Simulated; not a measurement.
Single-point calculation, with input and output: Ag

Ag (4 atoms in the cell), computed with DFT, PBE, plane waves, PAW, Ueff = 5 eV on Ag d, no spin polarisation.

The structure derives from a Materials Project entry. Figures and captions count atoms from 1; the log counts them from 0 in places.

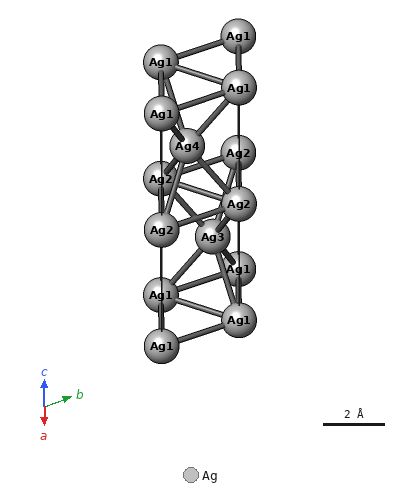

*The structure (ball-and-stick view of the cell of the calculation, seen at an oblique angle; atoms are numbered from 1 in the order of the input).*

Near neighbours in the crystal (not all of them lie inside the picture): Ag has 12 Ag at 2.93 to 2.99 Å.

Input:
```yaml
crystal:
  lattice:
    - [2.9929534231, 0.0, 0.0]
    - [-1.4964767115, 2.5919736967, 0.0]
    - [0.0, 0.0, 9.4415939974]
  atoms:
    - { symbol: Ag, position: [0.0, 0.0, 0.0] }
    - { symbol: Ag, position: [0.0, 0.0, 0.5] }
    - { symbol: Ag, position: [0.3333333333, 0.6666666667, 0.25] }
    - { symbol: Ag, position: [0.6666666667, 0.3333333333, 0.75] }
basis:
  ecutwfc: "350 eV"
kpoints:
  mp_grid: { grid: [24, 24, 6] }
hamiltonian:
  xc: pbe
  hubbard: { sites: [{ species: Ag, l: d, u_eff: 5.0 }], double_counting: amf }
scf:
  occupations: { method: gaussian, width: 0.1 }
output:
  forces: true
  eigenvalues: true
  stress: true
```

Hardware: 1 thread of Intel Xeon (Sapphire Rapids), 32 GiB of memory available, shared host.

Run as:
```bash
dft run input.yaml --threads 1 --pin off --max-ram 2560MiB --backend cpu --events-out ev --progress --plain --runs-dir out
```

The program's output:
```
Warning: basis.ecutwfc = 350 eV is below the records' recommended 420 eV, and the density's cutoff is lower with it unless basis.ecutrho_ratio is high enough to keep the records' density cutoff: compare with a run at a higher cutoff
Ag: projections on atomic orbitals take those of the free atom [Ar 3d10] 4s2 4p6 4d10 5s1, of charge +0.00 (hamiltonian.pseudopotentials.projection_atoms); the dataset's partial waves leave at most 1.2e-5 of an orbital's norm unspanned inside its sphere
Engine: dft, x86_64-unknown-linux-gnu
Pseudopotentials: kind: paw
Pseudopotential: Ag, paw, valence charge 19, recommended cutoff 420 eV (normal), Ag.paw
Functional definition: PBE
  parameter kappa = 0.804
  parameter beta = 0.06672455060314922
  exchange = pbe_x(kappa = kappa, mu = beta*pi^2/3)
  correlation = pbe_c(beta = beta)
Crystal: 4 atoms, lattice volume = 73.245 Å³
Basis set: ecut = 350 eV, 1067 PW (Γ), exchange–correlation on 40×40×120 points (8 copies of the dense FFT grid, shifted against one another)
Bands: 46, of which v1, the nominal top of the filled ones, is band 38 counted from 1 (37 counted from 0)
Symmetry: 24 space group operations
Space group: P63/mmc (ITA 194), of the structure as read, at distance tolerance 4.2e-5 Å
k-points: 244 of 3456
Non-local potential: Ag, projectors of the file, l = 0: 3, l = 1: 2, l = 2: 2, l = 3: 1
PAW form: soft (Blöchl's): semilocal exchange-correlation on the pseudo side does not see the compensation charge
PAW one-centre angular grid: Ag, 590 points (default); XC on 64 Gauss nodes
Initial density: superposition of atomic densities (chi_scale 0.1, normalization cell)
Initial wavefunctions: pseudopotential atomic-orbital guess
Functional: x = pbe(κ = 0.804, μ = 0.2195149727645171), c = pbe(β = 0.06672455060314922)
SCF iter   1: F=—  HF=-30363.050271 eV  |F-HF|=—  |Δ(HF+E_count)|=         —  Δρ=6.47e-2  dr2=3.40e0  ethr=3.10e-3  ⟨swp⟩=4.7  Hψ=34577  notcnv=0  defer=125
preconditioner: auto → Kerker (q_TF=auto, 2.745 Å⁻¹)  [metal: Δε(μ)=0.020 eV  Ē_g=10.262 eV  σ=0.100 eV  W_gap=0.11  n_scr=26 (ndim 8)  ℏωp=28.8 eV  f_vac=0.000  D(μ)=1.04/eV (n_scr^D=4)]
SCF iter   2: F=—  HF=-30362.253913 eV  |F-HF|=—  |Δ(HF+E_count)|=   7.96e-1  Δρ=2.19e-2  dr2=3.87e-1  ethr=3.10e-3  ⟨swp⟩=2.2  Hψ=18852  notcnv=0  defer=646
SCF iter   3: F=—  HF=-30362.164019 eV  |F-HF|=—  |Δ(HF+E_count)|=   8.99e-2  Δρ=9.56e-3  dr2=5.24e-2  ethr=5.09e-4  ⟨swp⟩=2.3  Hψ=14729  notcnv=0  defer=646
SCF iter   4: F=—  HF=-30362.163914 eV  |F-HF|=—  |Δ(HF+E_count)|=   1.06e-4  Δρ=1.86e-3  dr2=1.38e-3  ethr=6.89e-5  ⟨swp⟩=2.5  Hψ=19886  notcnv=0  defer=646
SCF iter   5: F=—  HF=-30362.164583 eV  |F-HF|=—  |Δ(HF+E_count)|=   6.69e-4  Δρ=4.12e-4  dr2=1.21e-4  ethr=1.82e-6  ⟨swp⟩=2.2  Hψ=17490  notcnv=0  defer=646
SCF iter   6: F=—  HF=-30362.164609 eV  |F-HF|=—  |Δ(HF+E_count)|=   2.67e-5  Δρ=8.67e-5  dr2=5.37e-6  ethr=1.60e-7  ⟨swp⟩=2.0  Hψ=15911  notcnv=0  defer=646
SCF iter   7: F=—  HF=-30362.164619 eV  |F-HF|=—  |Δ(HF+E_count)|=   9.66e-6  Δρ=4.47e-5  dr2=1.24e-6  ethr=7.06e-9  ⟨swp⟩=2.0  Hψ=16419  notcnv=0  defer=646
SCF iter   8: F=-30362.164619 eV  HF=-30362.164619 eV  |F-HF|=1.26e-8  |Δ(HF+E_count)|=   2.23e-7  Δρ=9.71e-6  dr2=4.75e-8  ethr=1.32e-10  ⟨swp⟩=7.2  Hψ=49420  notcnv=0
SCF 1 converged in 8 iterations: F = -30362.164619 eV  dr2 = 4.75e-8
  greatest PAW one-centre occupation: 1.000 electrons in one spin orbital (limit 2), on the Ag atom at site 3 (counted from 0), in its partial waves of l = 0
```

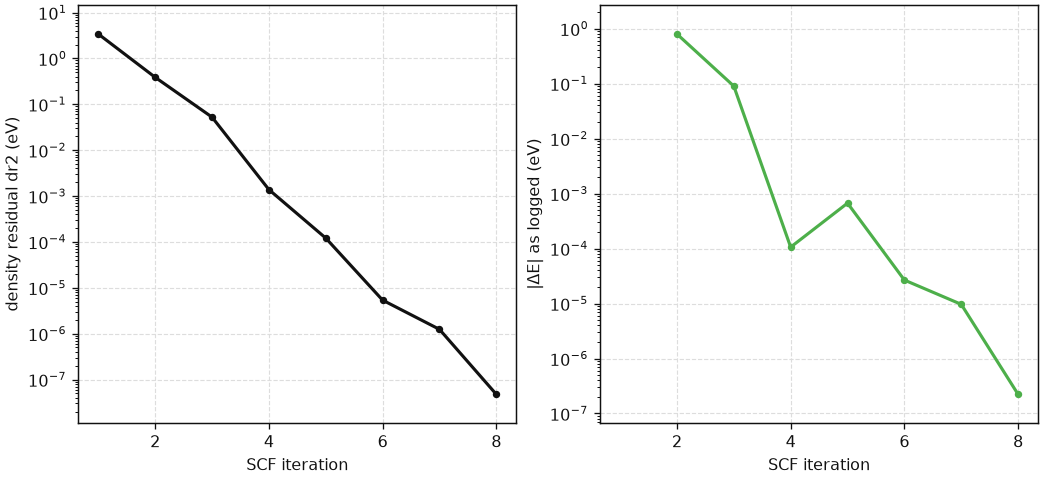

*Convergence of the self-consistent field: density residual dr2 and size of the energy change against the SCF iteration.*

The residual falls at every step.

```
SCF converged after 8 iterations
Free energy (F): -30362.164619 eV
Harris-Foulkes:  -30362.164619 eV  (|F-HF|=1.26e-8)
Internal energy: -30362.159447 eV  (E = F + TS)
E sigma→0 (E₀):  -30362.162033 eV
Entropy (-TS):   -0.005172 eV (-1.293 meV/atom)
Fermi energy:    15.865254 eV
--- Per-component energies (eV) ---
  E_band       = -1039.976823
  E_kinetic    = 2107.455037
  E_local      = -9222.490362  (includes V_loc(G=0)·N_el)
  E_nonlocal   = 320.268979
  E_hartree    = 4169.839695
  E_xc         = -738.246637
  E_vxc        = -937.870487  (∫ρ·V_xc dr)
  E_hubbard    = -0.000786  (on-site DFT+U / exact-exchange correction)
  E_vhub       = -0.001573  (the Hubbard potential's part of the band-sum identity)
  E_paw        = -15608.517546  (= ΣΔE_a)
  E_vpaw       = -1647.014929  (= ΣTr[D̂ρ^β])
  E_aug_tail   = 0.002917  (compensation charges beyond the density's cutoff)
  E_ewald      = -11390.470744
  E_smearing   = -0.005172  (= −TS)
  E_closure    = -0.000000  (closes the sum)
  Σ components = -30362.164619   (vs F -30362.164619, Δ=0.00e0)
DFT+U double counting: amf (around mean field; hamiltonian.hubbard.double_counting)
--- Forces (eV/Å), atoms counted from 1 ---
  atom   1  Ag     0.00000000    -0.00000000    -0.00000000
  atom   2  Ag    -0.00000000     0.00000000     0.00000000
  atom   3  Ag     0.00000000    -0.00000000     0.00000000
  atom   4  Ag    -0.00000000     0.00000000     0.00000000
  max |Σ_I F_I| component: 1.16e-18 eV/Å
--- Stress (GPa, compression-positive) ---
       -3.006783       0.000000      -0.000000
        0.000000      -3.006783      -0.000000
       -0.000000      -0.000000      -0.026412
  P = ⅓ Tr σ = -2.0133 GPa (-20.133 kbar)
--- Band table (eV; the first three rows and the last of 244) ---
  k-point 0: bands = ["-75.9846", "-75.9788", "-75.9759", "-75.9701", "-39.5324", "-39.4653", "-39.4631", "-39.4206", "-39.4206", "-39.4106", "-39.4106", "-39.4071", "-39.4071", "-39.3970", "-39.3970", "-39.3954", "8.5304", "9.8720", "9.9298", "9.9318", "11.2046", "11.2046", "11.2092", "11.2092", "11.4037", "11.4614", "11.4614", "11.4971", "11.4971", "11.5892", "11.5997", "11.9328", "11.9328", "12.2328", "12.2328", "12.4851", "12.4851", "12.8678", "12.8678", "15.8355", "19.4873", "27.1243", "27.1523", "30.7024", "31.0305", "31.8190"]
  k-point 1: bands = ["-75.9844", "-75.9797", "-75.9751", "-75.9704", "-39.5301", "-39.4819", "-39.4464", "-39.4202", "-39.4202", "-39.4123", "-39.4123", "-39.4053", "-39.4053", "-39.3978", "-39.3974", "-39.3974", "8.5853", "9.6796", "9.8846", "10.0265", "11.2195", "11.2195", "11.2210", "11.2210", "11.3382", "11.3894", "11.4366", "11.4366", "11.4720", "11.4720", "11.9601", "11.9601", "12.1122", "12.2140", "12.2140", "12.5193", "12.5193", "12.8469", "12.8469", "15.4432", "19.9698", "25.5234", "28.7282", "30.7561", "31.0447", "31.7423"]
  k-point 2: bands = ["-75.9838", "-75.9813", "-75.9736", "-75.9711", "-39.5233", "-39.4984", "-39.4299", "-39.4191", "-39.4191", "-39.4149", "-39.4149", "-39.4047", "-39.4027", "-39.4027", "-39.3986", "-39.3986", "8.7473", "9.3363", "9.9200", "10.0177", "11.2546", "11.2546", "11.2612", "11.2612", "11.2784", "11.3517", "11.3813", "11.3813", "11.4107", "11.4107", "12.0251", "12.0251", "12.1662", "12.1662", "12.6020", "12.6020", "12.7875", "12.7875", "12.8393", "14.6114", "21.0730", "23.9444", "30.1415", "30.9347", "31.0360", "31.5813"]
  k-point 243: bands = ["-75.9713", "-75.9713", "-75.9684", "-75.9684", "-39.4944", "-39.4944", "-39.4884", "-39.4884", "-39.4680", "-39.4680", "-39.4619", "-39.4619", "-39.4309", "-39.4309", "-39.4284", "-39.4284", "10.3162", "10.3162", "10.5986", "10.5986", "10.8319", "10.8319", "10.9889", "10.9889", "11.3692", "11.3692", "11.3700", "11.3700", "11.9769", "11.9769", "12.2583", "12.2583", "12.7423", "12.7423", "12.8709", "12.8709", "18.8579", "18.8579", "18.9748", "18.9748", "19.2276", "19.2276", "22.4049", "22.4049", "22.7561", "22.7561"]
Occupation matrices written to [file]
```

Results in brief:

- outcome: converged
- space group (tolerance 0.01 Å): P6₃/mmc (194)
- electrons treated: 76
- free energy: −30362.1646 eV
- Fermi energy: 15.865 eV
- gap on the k-point mesh: none (metallic)
- pressure: −2.01 GPa
- largest force (length of the vector): under 0.001 eV/Å
- wall time: 34 s
- peak memory: 1 GiB

Notes:

Settings chosen away from the usual ones: basis.ecutwfc set to 350 eV (from 420); hamiltonian.hubbard set to {"sites": [{"species": "Ag", "l": "d", "u_eff": 5.0}], "double_counting": "amf"}. These settings are looser than, or depart from, a standard set-up, so the numbers are not reference values for this system. Warnings of the run: the cutoff is below the recommended one.
